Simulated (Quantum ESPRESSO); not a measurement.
**Workfunction calculation, with input and output: Nb₂InSe₄ (part 1 of 2)**

The run: workfunction calculation of Nb₂InSe₄ (slab, 7 atoms in the cell). Method and program: Kohn-Sham DFT of a periodic cell, PBE, PseudoDojo 0.4.1 SR PBE standard, no spin polarisation (Quantum ESPRESSO 7.5).

The structure derives from a Materials Project entry.

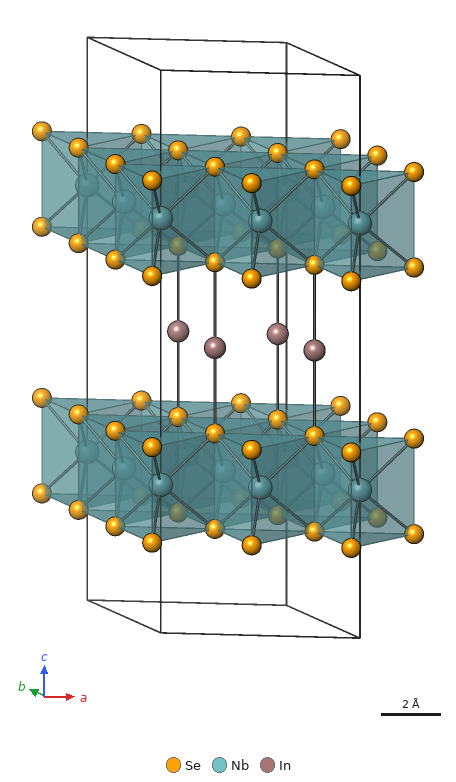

**Figure 1.** The structure (polyhedral view of the 2 × 2 repeat of the cell, with the vacuum cut short, seen slightly off an axis; polyhedra are completed across the faces of the cell). An atom can appear more than once, as a periodic image.

### Input file
```
&CONTROL
  calculation = 'scf'
  prefix = 'pwscf'
  outdir = './tmp'
  pseudo_dir = './pseudo'
  tprnfor = .true.
  disk_io = 'low'
/
&SYSTEM
  ibrav = 0
  celldm(1) = 8
  nat = 7
  ntyp = 3
  ecutwfc = 86
  nbnd = 66
  occupations = 'smearing'
  smearing = 'fd'
  degauss = 0.00367493
/
&ELECTRONS
  conv_thr = 7d-09
  electron_maxstep = 150
  mixing_beta = 0.3
  mixing_mode = 'local-TF'
/
ATOMIC_SPECIES
Se    78.9710 Se.upf
Nb    92.9064 Nb.upf
In   114.8180 In.upf
CELL_PARAMETERS alat
  0.8172634717670   0.0000000000000   0.0000000000000
 -0.4086317358716   0.7077709281420   0.0000000000000
  0.0000000000000   0.0000000000000   6.5290534895723
ATOMIC_POSITIONS crystal
Se     0.6666666700    0.3333333400    0.2713438088
Nb     0.0000000000    0.0000000000    0.3316299013
Se     0.6666666700    0.3333333400    0.3919159937
In     0.6666666700    0.3333333400    0.5000000000
Se     0.6666666700    0.3333333400    0.6080840063
Nb     0.0000000000    0.0000000000    0.6683700987
Se     0.6666666700    0.3333333400    0.7286561912
K_POINTS automatic
9 9 1 0 0 0
```

### File pp_density.in
```
&INPUTPP
  prefix = 'pwscf'
  outdir = './tmp'
  filplot = 'density.dat'
  plot_num = 0
/
&PLOT
  nfile = 1
  filepp(1) = 'density.dat'
  iflag = 3
  output_format = 6
  fileout = 'density.cube'
/
```

### File pp_potential.in
```
&INPUTPP
  prefix = 'pwscf'
  outdir = './tmp'
  filplot = 'potential.dat'
  plot_num = 11
/
&PLOT
  nfile = 1
  filepp(1) = 'potential.dat'
  iflag = 3
  output_format = 6
  fileout = 'potential.cube'
/
```

### File pp_elf.in
```
&INPUTPP
  prefix = 'pwscf'
  outdir = './tmp'
  filplot = 'elf.dat'
  plot_num = 8
/
&PLOT
  nfile = 1
  filepp(1) = 'elf.dat'
  iflag = 3
  output_format = 6
  fileout = 'elf.cube'
/
```

Run as:
```bash
OMP_NUM_THREADS=1 pw.x -in pw.in > pw.out
OMP_NUM_THREADS=1 pp.x -in pp_density.in > pp_density.out
OMP_NUM_THREADS=1 pp.x -in pp_potential.in > pp_potential.out
OMP_NUM_THREADS=1 pp.x -in pp_elf.in > pp_elf.out
```

### Output
```
This program is part of the open-source Quantum ESPRESSO suite
     for quantum simulation of materials; please cite
         "P. Giannozzi et al., J. Phys.:Condens. Matter 21 395502 (2009);
         "P. Giannozzi et al., J. Phys.:Condens. Matter 29 465901 (2017);
         "P. Giannozzi et al., J. Chem. Phys. 152 154105 (2020);
          URL
     in publications or presentations arising from this work. More details at

     Message from routine setup:
     using ibrav=0 with symmetry is DISCOURAGED, use correct ibrav instead

     G-vector sticks info
     --------------------
     sticks:   dense  smooth     PW     G-vecs:    dense   smooth      PW
     Sum        1027    1027    295               208539   208539   31911

     Using Slab Decomposition

     bravais-lattice index     =            0
     lattice parameter (alat)  =       8.0000  a.u.
     unit-cell volume          =    1933.6372 (a.u.)^3
     number of atoms/cell      =            7
     number of atomic types    =            3
     number of electrons       =       103.00
     number of Kohn-Sham states=           66
     kinetic-energy cutoff     =      86.0000  Ry
     charge density cutoff     =     344.0000  Ry
     scf convergence threshold =      7.0E-09
     mixing beta               =       0.3000
     number of iterations used =            8  local-TF  mixing
     Exchange-correlation= PBE
                           (   1   4   3   4   0   0   0)

     celldm(1)=   8.000000  celldm(2)=   0.000000  celldm(3)=   0.000000
     celldm(4)=   0.000000  celldm(5)=   0.000000  celldm(6)=   0.000000

     crystal axes: (cart. coord. in units of alat)
               a(1) = (   0.817263   0.000000   0.000000 )
               a(2) = (  -0.408632   0.707771   0.000000 )
               a(3) = (   0.000000   0.000000   6.529053 )

     reciprocal axes: (cart. coord. in units 2 pi/alat)
               b(1) = (  1.223596  0.706443 -0.000000 )
               b(2) = (  0.000000  1.412887  0.000000 )
               b(3) = (  0.000000 -0.000000  0.153162 )

     PseudoPot. # 1 for Se read from file:
     Se.upf
     Pseudo is Norm-conserving + core correction, Zval = 16.0
     Generated using ONCVPSP code by D. R. Hamann
     Using radial grid of 1214 points,  6 beta functions with:
                l(1) =   0
                l(2) =   0
                l(3) =   1
                l(4) =   1
                l(5) =   2
                l(6) =   2

     PseudoPot. # 2 for Nb read from file:
     Nb.upf
     Pseudo is Norm-conserving + core correction, Zval = 13.0
     Generated using ONCVPSP code by D. R. Hamann
     Using radial grid of 1680 points,  6 beta functions with:
                l(1) =   0
                l(2) =   0
                l(3) =   1
                l(4) =   1
                l(5) =   2
                l(6) =   2

     PseudoPot. # 3 for In read from file:
     In.upf
     Pseudo is Norm-conserving + core correction, Zval = 13.0
     Generated using ONCVPSP code by D. R. Hamann
     Using radial grid of 1964 points,  6 beta functions with:
                l(1) =   0
                l(2) =   0
                l(3) =   1
                l(4) =   1
                l(5) =   2
                l(6) =   2

     atomic species   valence    mass     pseudopotential
     Se               16.00    78.97100     Se( 1.00)
     Nb               13.00    92.90640     Nb( 1.00)
     In               13.00   114.81800     In( 1.00)

     12 Sym. Ops. (no inversion) found

   Cartesian axes

     site n.     atom                  positions (alat units)
         1        Se     tau(   1) = (   0.4086317   0.2359236   1.7716182  )
         2        Nb     tau(   2) = (   0.0000000   0.0000000   2.1652294  )
         3        Se     tau(   3) = (   0.4086317   0.2359236   2.5588405  )
         4        In     tau(   4) = (   0.4086317   0.2359236   3.2645267  )
         5        Se     tau(   5) = (   0.4086317   0.2359236   3.9702130  )
         6        Nb     tau(   6) = (   0.0000000   0.0000000   4.3638241  )
         7        Se     tau(   7) = (   0.4086317   0.2359236   4.7574352  )

     number of k points=    12  Fermi-Dirac smearing, width (Ry)=  0.0037
                       cart. coord. in units 2pi/alat
        k(    1) = (   0.0000000   0.0000000   0.0000000), wk =   0.0246914
        k(    2) = (   0.0000000   0.1569874   0.0000000), wk =   0.1481481
        k(    3) = (   0.0000000   0.3139748   0.0000000), wk =   0.1481481
        k(    4) = (   0.0000000   0.4709622   0.0000000), wk =   0.1481481
        k(    5) = (   0.0000000   0.6279496   0.0000000), wk =   0.1481481
        k(    6) = (   0.1359551   0.2354811   0.0000000), wk =   0.1481481
        k(    7) = (   0.1359551   0.3924685   0.0000000), wk =   0.2962963
        k(    8) = (   0.1359551   0.5494559   0.0000000), wk =   0.2962963
        k(    9) = (   0.1359551   0.7064433   0.0000000), wk =   0.1481481
        k(   10) = (   0.2719101   0.4709622   0.0000000), wk =   0.1481481
        k(   11) = (   0.2719101   0.6279496   0.0000000), wk =   0.2962963
        k(   12) = (   0.4078652   0.7064433   0.0000000), wk =   0.0493827

     Dense  grid:   208539 G-vectors     FFT dimensions: (  40,  40, 320)

     Initial potential from superposition of free atoms

     starting charge     102.9912, renormalised to     103.0000

     negative rho (up, down):  1.725E-05 0.000E+00
     Starting wfcs are   65 randomized atomic wfcs +    1 random wfcs

     Self-consistent Calculation

     iteration #  1     ecut=    86.00 Ry     beta= 0.30
     Davidson diagonalization with overlap
     ethr =  1.00E-02,  avg # of iterations =  5.2

     Threshold (ethr) on eigenvalues was too large:
     Diagonalizing with lowered threshold

     Davidson diagonalization with overlap
     ethr =  7.17E-04,  avg # of iterations =  1.8

     total energy              =   -1352.41579670 Ry
     estimated scf accuracy    <       0.75026383 Ry

     iteration #  2     ecut=    86.00 Ry     beta= 0.30
     Davidson diagonalization with overlap
     ethr =  7.28E-04,  avg # of iterations =  1.1

     total energy              =   -1352.29720932 Ry
     estimated scf accuracy    <       0.45490204 Ry

     iteration #  3     ecut=    86.00 Ry     beta= 0.30
     Davidson diagonalization with overlap
     ethr =  4.42E-04,  avg # of iterations =  5.0

     total energy              =   -1352.33150293 Ry
     estimated scf accuracy    <       0.15142885 Ry

     iteration #  4     ecut=    86.00 Ry     beta= 0.30
     Davidson diagonalization with overlap
     ethr =  1.47E-04,  avg # of iterations =  6.0

     total energy              =   -1352.31811311 Ry
     estimated scf accuracy    <       0.14020391 Ry

     iteration #  5     ecut=    86.00 Ry     beta= 0.30
     Davidson diagonalization with overlap
     ethr =  1.36E-04,  avg # of iterations =  2.7

     total energy              =   -1352.33368108 Ry
     estimated scf accuracy    <       0.00237420 Ry

     iteration #  6     ecut=    86.00 Ry     beta= 0.30
     Davidson diagonalization with overlap
     ethr =  2.31E-06,  avg # of iterations =  8.3

     total energy              =   -1352.33371846 Ry
     estimated scf accuracy    <       0.00102940 Ry

     iteration #  7     ecut=    86.00 Ry     beta= 0.30
     Davidson diagonalization with overlap
     ethr =  9.99E-07,  avg # of iterations =  4.6

     total energy              =   -1352.33379146 Ry
     estimated scf accuracy    <       0.00060588 Ry

     iteration #  8     ecut=    86.00 Ry     beta= 0.30
     Davidson diagonalization with overlap
     ethr =  5.88E-07,  avg # of iterations =  1.9

     total energy              =   -1352.33384638 Ry
     estimated scf accuracy    <       0.00037060 Ry

     iteration #  9     ecut=    86.00 Ry     beta= 0.30
     Davidson diagonalization with overlap
     ethr =  3.60E-07,  avg # of iterations =  4.8

     total energy              =   -1352.33379631 Ry
     estimated scf accuracy    <       0.00036477 Ry

     iteration # 10     ecut=    86.00 Ry     beta= 0.30
     Davidson diagonalization with overlap
     ethr =  3.54E-07,  avg # of iterations =  2.0

     negative rho (up, down):  8.794E-05 0.000E+00

     total energy              =   -1352.33381330 Ry
     estimated scf accuracy    <       0.00030953 Ry

     iteration # 11     ecut=    86.00 Ry     beta= 0.30
     Davidson diagonalization with overlap
     ethr =  3.01E-07,  avg # of iterations =  4.4

     negative rho (up, down):  7.200E-07 0.000E+00

     total energy              =   -1352.33382996 Ry
     estimated scf accuracy    <       0.00002113 Ry

     iteration # 12     ecut=    86.00 Ry     beta= 0.30
     Davidson diagonalization with overlap
     ethr =  2.05E-08,  avg # of iterations =  3.7

     total energy              =   -1352.33384540 Ry
     estimated scf accuracy    <       0.00000874 Ry

     iteration # 13     ecut=    86.00 Ry     beta= 0.30
     Davidson diagonalization with overlap
     ethr =  8.49E-09,  avg # of iterations =  4.2

     total energy              =   -1352.33384901 Ry
     estimated scf accuracy    <       0.00000298 Ry

     iteration # 14     ecut=    86.00 Ry     beta= 0.30
     Davidson diagonalization with overlap
     ethr =  2.90E-09,  avg # of iterations =  3.7

     negative rho (up, down):  1.253E-06 0.000E+00

     total energy              =   -1352.33384971 Ry
     estimated scf accuracy    <       0.00000049 Ry

     iteration # 15     ecut=    86.00 Ry     beta= 0.30
     Davidson diagonalization with overlap
     ethr =  4.77E-10,  avg # of iterations =  4.0

     negative rho (up, down):  7.125E-06 0.000E+00

     total energy              =   -1352.33384974 Ry
     estimated scf accuracy    <       0.00000007 Ry

     iteration # 16     ecut=    86.00 Ry     beta= 0.30
     Davidson diagonalization with overlap
     ethr =  6.51E-11,  avg # of iterations =  3.3

     End of self-consistent calculation

          k = 0.0000 0.0000 0.0000 ( 26159 PWs)   bands (ev):

   -51.2038 -51.2038 -43.7563 -43.7563 -43.7563 -43.7563 -43.7558 -43.7558
   -43.7369 -43.7369 -43.7369 -43.7369 -43.3854 -43.3854 -43.3854 -43.3854
   -43.3551 -43.3551 -43.3551 -43.3551 -43.3419 -43.3419 -27.3248 -27.3248
   -27.1802 -27.1802 -27.1802 -27.1802 -10.7597 -10.6427 -10.6427 -10.5015
   -10.5015 -10.1311 -10.0729  -9.0598  -9.0530  -3.3401  -1.6098  -0.8640
     1.3967   1.8015   1.8015   1.8036   1.8036   2.5275   2.7713   2.7713
     2.7741   2.7741   3.9652   4.4210   6.5357   6.5357   6.5598   6.5598
     6.8109   6.8513   6.8513   6.8561   6.8561   8.4743   8.7128   9.0334
     9.2778  10.0334

          k = 0.0000 0.1570 0.0000 ( 26121 PWs)   bands (ev):
```

Timing: the Quantum ESPRESSO run behind this took 9.4 min (wall time) on one thread of Arm Neoverse V2. The host was shared with other jobs, which can slow a run.
